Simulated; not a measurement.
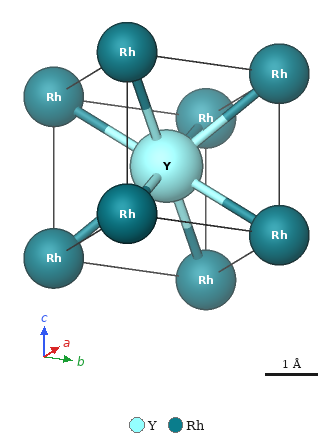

Fig. 1: The structure as given in the input (ball-and-stick view of the cell of the calculation, seen at an oblique angle). An atom can appear more than once, as a periodic image. Near neighbours in the periodic cell (some may lie outside the picture): Y has 8 Rh at 2.83 Å; Rh has 8 Y at 2.83 Å.

# Run report: YRh, elastic-constant calculation (part 1 of 2)

System: YRh (Pm-3m, 2 atoms in the cell).
Method: DFT PBEsol, scalar-relativistic, plane waves, PAW, no spin polarisation.

The structure derives from an entry of the Crystallography Open Database. It belongs to a series of runs on one base structure; here: elastic constants, atoms relaxed.

Input
```yaml
crystal:
  lattice:
    - [3.2731871511, 0.0, 0.0]
    - [0.0, 3.2731871511, 0.0]
    - [0.0, 0.0, 3.2731871511]
  atoms:
    - { symbol: "Y", position: [0.5, 0.5, 0.5] }
    - { symbol: Rh, position: [0.0, 0.0, 0.0] }
basis:
  ecutwfc: 420
kpoints:
  mp_grid: { grid: [12, 12, 12] }
hamiltonian:
  xc: pbesol
scf:
  occupations: { method: fermi_dirac, width: 0.15 }
output:
  forces: true
  stress: true
  eigenvalues: true
elastic:
  mode: relaxed_ion
  amplitude: 0.005
```

Command:
```bash
dft run input.yaml --threads 1 --pin off --max-ram 3072MiB --backend cpu --events-out ev --progress --plain --runs-dir out
```

What the program printed
```
band count auto-derived: 19 (N_el = 28.0; filled up to band 14; 18 by the electrons, moments and atoms)
Engine: dft, aarch64-unknown-linux-gnu
Pseudopotentials: kind: paw
Pseudopotential: Y, paw, valence charge 11, recommended cutoff 420 eV (normal), Y.paw
Pseudopotential: Rh, paw, valence charge 17, recommended cutoff 420 eV (normal), Rh.paw
Functional definition: PBEsol
  exchange = pbesol_x
  correlation = pbesol_c
Crystal: 2 atoms, lattice volume = 35.068 Å³
Basis set: ecut = 420 eV, 691 PW (Γ), exchange–correlation on 48×48×48 points (8 copies of the dense FFT grid, shifted against one another)
Bands: 19, of which v1, the nominal top of the filled ones, is band 14 counted from 1 (13 counted from 0)
Symmetry: 48 space group operations
Space group: Pm-3m (ITA 221), of the structure as read, at distance tolerance 3.3e-5 Å
k-points: 84 of 1728
Non-local potential: Y, projectors of the file, l = 0: 3, l = 1: 2, l = 2: 2, l = 3: 1
Non-local potential: Rh, projectors of the file, l = 0: 3, l = 1: 2, l = 2: 2, l = 3: 1
PAW form: soft (Blöchl's): semilocal exchange-correlation on the pseudo side does not see the compensation charge
PAW frozen core: Y, regenerated for the run's functional, and the local potential with it (the file was generated under x = pbe(κ = 0.804, μ = 0.2195149727645171), c = pbe(β = 0.06672455060314922))
PAW frozen core: Rh, regenerated for the run's functional, and the local potential with it (the file was generated under x = pbe(κ = 0.804, μ = 0.2195149727645171), c = pbe(β = 0.06672455060314922))
PAW one-centre angular grid: Y, 590 points (default); XC on 64 Gauss nodes
PAW one-centre angular grid: Rh, 590 points (default); XC on 64 Gauss nodes
Initial density: superposition of atomic densities (neutral atoms: chi_scale 0, normalization atom), corrected by the library's trained network
Initial wavefunctions: pseudopotential atomic-orbital guess
Functional: x = pbesol(κ = 0.804, μ = 0.12345679012345678), c = pbesol(β = 0.046)
SCF iter   1: F=—  HF=-10135.308542 eV  |F-HF|=—  |Δ(HF+E_count)|=         —  Δρ=1.03e-2  dr2=4.97e-2  ethr=1.77e-3  ⟨swp⟩=4.2  Hψ=6421  notcnv=0
preconditioner: auto → none  [metal: Δε(μ)=0.027 eV  Ē_g=12.505 eV  σ=0.150 eV  W_gap=0.04  n_scr=6 (ndim 8)  ℏωp=26.6 eV  f_vac=0.000  D(μ)=0.95/eV (n_scr^D=6)  sad-step TF]
SCF iter   2: F=—  HF=-10135.305028 eV  |F-HF|=—  |Δ(HF+E_count)|=   3.51e-3  Δρ=6.01e-3  dr2=1.93e-2  ethr=1.77e-4  ⟨swp⟩=1.0  Hψ=2268  notcnv=0
SCF iter   3: F=—  HF=-10135.302482 eV  |F-HF|=—  |Δ(HF+E_count)|=   2.55e-3  Δρ=8.35e-4  dr2=2.69e-4  ethr=6.89e-5  ⟨swp⟩=1.1  Hψ=1607  notcnv=0
SCF iter   4: F=—  HF=-10135.302452 eV  |F-HF|=—  |Δ(HF+E_count)|=   2.94e-5  Δρ=1.45e-4  dr2=4.06e-6  ethr=9.59e-7  ⟨swp⟩=2.0  Hψ=1996  notcnv=0
SCF iter   5: F=—  HF=-10135.302460 eV  |F-HF|=—  |Δ(HF+E_count)|=   8.24e-6  Δρ=1.56e-5  dr2=2.99e-8  ethr=1.45e-8  ⟨swp⟩=2.0  Hψ=2390  notcnv=0
SCF iter   6: F=—  HF=-10135.302460 eV  |F-HF|=—  |Δ(HF+E_count)|=   5.40e-7  Δρ=3.92e-6  dr2=1.36e-9  ethr=1.07e-10  ⟨swp⟩=2.0  Hψ=2581  notcnv=0
SCF iter   7: F=—  HF=-10135.302460 eV  |F-HF|=—  |Δ(HF+E_count)|=  3.64e-11  Δρ=3.87e-7  dr2=1.81e-11  ethr=4.86e-12  ⟨swp⟩=2.5  Hψ=2391  notcnv=0
SCF iter   8: F=—  HF=-10135.302460 eV  |F-HF|=—  |Δ(HF+E_count)|=  3.64e-12  Δρ=7.22e-8  dr2=4.08e-13  ethr=6.48e-14 (applied; sched 1.00e-12)  ⟨swp⟩=1.6  Hψ=1857  notcnv=0
SCF iter   9: F=-10135.302460 eV  HF=-10135.302460 eV  |F-HF|=0.00e0  |Δ(HF+E_count)|=    0.00e0  Δρ=1.66e-9  dr2=1.02e-15  ethr=1.00e-12  ⟨swp⟩=3.9  Hψ=4753  notcnv=0
SCF 1 converged in 9 iterations: F = -10135.302460 eV  dr2 = 1.02e-15
  greatest PAW one-centre occupation: 1.000 electrons in one spin orbital (limit 2), on the Rh atom at site 1 (counted from 0), in its partial waves of l = 0
Crystal: 2 atoms, lattice volume = 34.717 Å³
Symmetry: 16 space group operations
k-points: 196 of 1728
Initial density: handed on by an earlier stage of this run
Initial wavefunctions: those handed on with the density
iter 1 solved again at ethr=1.54e-5 eV; its pass at ethr=3.10e-3 eV (dr2=4.32e-3 eV) is discarded
SCF iter   1: F=—  HF=-10135.267746 eV  |F-HF|=—  |Δ(HF+E_count)|=         —  Δρ=2.78e-3  dr2=3.71e-3  ethr=1.54e-5  ⟨swp⟩=1.7  Hψ=20524  notcnv=0
preconditioner: auto → none  [metal: Δε(μ)=0.032 eV  Ē_g=12.562 eV  σ=0.150 eV  W_gap=0.05  n_scr=6 (ndim 8)  ℏωp=26.7 eV  f_vac=0.000  D(μ)=0.96/eV (n_scr^D=6)]
SCF iter   2: F=—  HF=-10135.267297 eV  |F-HF|=—  |Δ(HF+E_count)|=   4.48e-4  Δρ=9.26e-4  dr2=4.11e-4  ethr=1.33e-5  ⟨swp⟩=1.0  Hψ=3724  notcnv=0
SCF iter   3: F=—  HF=-10135.267228 eV  |F-HF|=—  |Δ(HF+E_count)|=   6.98e-5  Δρ=2.77e-4  dr2=3.11e-5  ethr=1.47e-6  ⟨swp⟩=1.1  Hψ=3792  notcnv=0
SCF iter   4: F=—  HF=-10135.267229 eV  |F-HF|=—  |Δ(HF+E_count)|=   1.76e-6  Δρ=5.53e-5  dr2=3.79e-7  ethr=1.11e-7  ⟨swp⟩=1.8  Hψ=4453  notcnv=0
SCF iter   5: F=—  HF=-10135.267230 eV  |F-HF|=—  |Δ(HF+E_count)|=   3.18e-7  Δρ=1.05e-5  dr2=2.02e-8  ethr=1.35e-9  ⟨swp⟩=2.1  Hψ=5751  notcnv=0
SCF iter   6: F=—  HF=-10135.267230 eV  |F-HF|=—  |Δ(HF+E_count)|=   4.01e-9  Δρ=2.30e-6  dr2=9.70e-10  ethr=7.21e-11  ⟨swp⟩=2.6  Hψ=6538  notcnv=0
SCF iter   7: F=—  HF=-10135.267230 eV  |F-HF|=—  |Δ(HF+E_count)|=  1.91e-10  Δρ=3.64e-7  dr2=2.46e-11  ethr=3.47e-12  ⟨swp⟩=2.1  Hψ=5710  notcnv=0
SCF iter   8: F=—  HF=-10135.267230 eV  |F-HF|=—  |Δ(HF+E_count)|=    0.00e0  Δρ=6.51e-8  dr2=1.03e-12  ethr=8.79e-14 (applied; sched 1.00e-12)  ⟨swp⟩=2.6  Hψ=6181  notcnv=0
SCF iter   9: F=-10135.267230 eV  HF=-10135.267230 eV  |F-HF|=1.82e-12  |Δ(HF+E_count)|=    0.00e0  Δρ=1.34e-8  dr2=4.83e-14  ethr=1.00e-12  ⟨swp⟩=4.0  Hψ=12838  notcnv=0
SCF 2 converged in 9 iterations: F = -10135.267230 eV  dr2 = 4.83e-14
Crystal: 2 atoms, lattice volume = 35.419 Å³
Basis set: ecut = 420 eV, 707 PW (Γ), exchange–correlation on 48×48×48 points (8 copies of the dense FFT grid, shifted against one another)
iter 1 solved again at ethr=1.52e-9 eV; its pass at ethr=3.10e-3 eV (dr2=4.24e-7 eV) is discarded
SCF iter   1: F=—  HF=-10135.332987 eV  |F-HF|=—  |Δ(HF+E_count)|=         —  Δρ=1.27e-4  dr2=4.06e-7  ethr=1.52e-9  ⟨swp⟩=2.2  Hψ=19213  notcnv=0
preconditioner: auto → none  [metal: Δε(μ)=0.013 eV  Ē_g=12.476 eV  σ=0.150 eV  W_gap=0.02  n_scr=6 (ndim 8)  ℏωp=26.5 eV  f_vac=0.000  D(μ)=0.96/eV (n_scr^D=6)]
SCF iter   2: F=—  HF=-10135.332997 eV  |F-HF|=—  |Δ(HF+E_count)|=   1.03e-5  Δρ=6.10e-5  dr2=8.28e-8  ethr=1.45e-9  ⟨swp⟩=1.0  Hψ=3724  notcnv=0
SCF iter   3: F=—  HF=-10135.332997 eV  |F-HF|=—  |Δ(HF+E_count)|=   3.70e-7  Δρ=8.00e-6  dr2=1.72e-9  ethr=2.96e-10  ⟨swp⟩=1.0  Hψ=3724  notcnv=0
SCF iter   4: F=—  HF=-10135.332997 eV  |F-HF|=—  |Δ(HF+E_count)|=   6.38e-9  Δρ=3.91e-7  dr2=3.90e-11  ethr=6.16e-12  ⟨swp⟩=2.1  Hψ=4641  notcnv=0
SCF iter   5: F=—  HF=-10135.332997 eV  |F-HF|=—  |Δ(HF+E_count)|=  1.46e-11  Δρ=1.30e-7  dr2=3.16e-12  ethr=1.39e-13 (applied; sched 1.00e-12)  ⟨swp⟩=2.0  Hψ=6006  notcnv=0
SCF iter   6: F=-10135.332997 eV  HF=-10135.332997 eV  |F-HF|=1.82e-12  |Δ(HF+E_count)|=  1.82e-12  Δρ=3.03e-8  dr2=8.30e-14  ethr=1.00e-12  ⟨swp⟩=3.0  Hψ=14268  notcnv=0
SCF 3 converged in 6 iterations: F = -10135.332997 eV  dr2 = 8.30e-14
Crystal: 2 atoms, lattice volume = 35.243 Å³
SCF iter   1: F=—  HF=-10135.318301 eV  |F-HF|=—  |Δ(HF+E_count)|=         —  Δρ=2.82e-5  dr2=6.94e-9  ethr=1.00e-12  ⟨swp⟩=9.0  Hψ=26096  notcnv=0
preconditioner: auto → none  [metal: Δε(μ)=0.023 eV  Ē_g=12.499 eV  σ=0.150 eV  W_gap=0.04  n_scr=6 (ndim 8)  ℏωp=26.5 eV  f_vac=0.000  D(μ)=0.97/eV (n_scr^D=6)]
SCF iter   2: F=—  HF=-10135.318301 eV  |F-HF|=—  |Δ(HF+E_count)|=   5.99e-8  Δρ=1.41e-5  dr2=1.54e-9  ethr=1.00e-12  ⟨swp⟩=2.0  Hψ=7858  notcnv=0
SCF iter   3: F=—  HF=-10135.318301 eV  |F-HF|=—  |Δ(HF+E_count)|=   2.00e-8  Δρ=8.25e-7  dr2=2.13e-11  ethr=1.00e-12  ⟨swp⟩=2.0  Hψ=4402  notcnv=0
SCF iter   4: F=—  HF=-10135.318301 eV  |F-HF|=—  |Δ(HF+E_count)|=  5.82e-11  Δρ=3.76e-8  dr2=1.07e-13  ethr=7.62e-14 (applied; sched 1.00e-12)  ⟨swp⟩=2.7  Hψ=6343  notcnv=0
SCF iter   5: F=-10135.318301 eV  HF=-10135.318301 eV  |F-HF|=3.64e-12  |Δ(HF+E_count)|=    0.00e0  Δρ=5.92e-9  dr2=3.48e-15  ethr=1.00e-12  ⟨swp⟩=3.8  Hψ=10520  notcnv=0
SCF 4 converged in 5 iterations: F = -10135.318301 eV  dr2 = 3.48e-15
Crystal: 2 atoms, lattice volume = 34.893 Å³
SCF iter   1: F=—  HF=-10135.285449 eV  |F-HF|=—  |Δ(HF+E_count)|=         —  Δρ=9.25e-6  dr2=1.65e-9  ethr=1.00e-12  ⟨swp⟩=9.1  Hψ=26763  notcnv=0
preconditioner: auto → none  [metal: Δε(μ)=0.027 eV  Ē_g=12.544 eV  σ=0.150 eV  W_gap=0.05  n_scr=6 (ndim 8)  ℏωp=26.7 eV  f_vac=0.000  D(μ)=0.97/eV (n_scr^D=6)]
SCF iter   2: F=—  HF=-10135.285449 eV  |F-HF|=—  |Δ(HF+E_count)|=   9.40e-9  Δρ=4.53e-6  dr2=2.40e-10  ethr=1.00e-12  ⟨swp⟩=2.1  Hψ=7755  notcnv=0
SCF iter   3: F=—  HF=-10135.285449 eV  |F-HF|=—  |Δ(HF+E_count)|=   3.11e-9  Δρ=7.97e-7  dr2=8.46e-12  ethr=8.56e-13 (applied; sched 1.00e-12)  ⟨swp⟩=1.0  Hψ=3724  notcnv=0
SCF iter   4: F=-10135.285449 eV  HF=-10135.285449 eV  |F-HF|=0.00e0  |Δ(HF+E_count)|=  1.00e-10  Δρ=5.41e-8  dr2=5.48e-14  ethr=1.00e-12  ⟨swp⟩=3.0  Hψ=14949  notcnv=0
SCF 5 converged in 4 iterations: F = -10135.285449 eV  dr2 = 5.48e-14
Crystal: 2 atoms, lattice volume = 35.067 Å³
Symmetry: 8 space group operations
k-points: 301 of 1728
iter 1 solved again at ethr=3.08e-7 eV; its pass at ethr=3.10e-3 eV (dr2=8.62e-5 eV) is discarded
SCF iter   1: F=—  HF=-10135.301759 eV  |F-HF|=—  |Δ(HF+E_count)|=         —  Δρ=7.62e-4  dr2=8.25e-5  ethr=3.08e-7  ⟨swp⟩=2.2  Hψ=34262  notcnv=0
preconditioner: auto → none  [metal: Δε(μ)=0.056 eV  Ē_g=12.521 eV  σ=0.150 eV  W_gap=0.09  n_scr=6 (ndim 8)  ℏωp=26.6 eV  f_vac=0.000  D(μ)=0.97/eV (n_scr^D=6)]
SCF iter   2: F=—  HF=-10135.301744 eV  |F-HF|=—  |Δ(HF+E_count)|=   1.48e-5  Δρ=3.23e-4  dr2=1.34e-5  ethr=2.95e-7  ⟨swp⟩=1.0  Hψ=5719  notcnv=0
SCF iter   3: F=—  HF=-10135.301741 eV  |F-HF|=—  |Δ(HF+E_count)|=   3.09e-6  Δρ=3.27e-5  dr2=7.03e-8  ethr=4.77e-8  ⟨swp⟩=2.3  Hψ=10014  notcnv=0
SCF iter   4: F=—  HF=-10135.301740 eV  |F-HF|=—  |Δ(HF+E_count)|=   8.64e-7  Δρ=3.91e-6  dr2=3.23e-9  ethr=2.51e-10  ⟨swp⟩=2.6  Hψ=9741  notcnv=0
SCF iter   5: F=—  HF=-10135.301740 eV  |F-HF|=—  |Δ(HF+E_count)|=  7.66e-10  Δρ=8.07e-7  dr2=1.15e-10  ethr=1.16e-11  ⟨swp⟩=2.8  Hψ=10560  notcnv=0
SCF iter   6: F=—  HF=-10135.301740 eV  |F-HF|=—  |Δ(HF+E_count)|=  2.55e-11  Δρ=1.42e-7  dr2=5.14e-12  ethr=4.12e-13 (applied; sched 1.00e-12)  ⟨swp⟩=2.2  Hψ=9006  notcnv=0
SCF iter   7: F=—  HF=-10135.301740 eV  |F-HF|=—  |Δ(HF+E_count)|=  1.82e-12  Δρ=2.73e-8  dr2=1.25e-13  ethr=1.84e-14 (applied; sched 1.00e-12)  ⟨swp⟩=2.9  Hψ=10262  notcnv=0
SCF iter   8: F=-10135.301740 eV  HF=-10135.301740 eV  |F-HF|=1.82e-12  |Δ(HF+E_count)|=  1.82e-12  Δρ=3.82e-9  dr2=2.52e-15  ethr=1.00e-12  ⟨swp⟩=4.0  Hψ=16832  notcnv=0
SCF 6 converged in 8 iterations: F = -10135.301740 eV  dr2 = 2.52e-15
iter 1 solved again at ethr=1.25e-9 eV; its pass at ethr=3.10e-3 eV (dr2=3.51e-7 eV) is discarded
```

Time and hardware: the PBEsol elastic-constant run behind this (2 atoms in its input) took 56 s of wall time on one thread of Arm Neoverse V2, with a peak memory of 0.46 GiB. The host was shared, and the program was a development build.
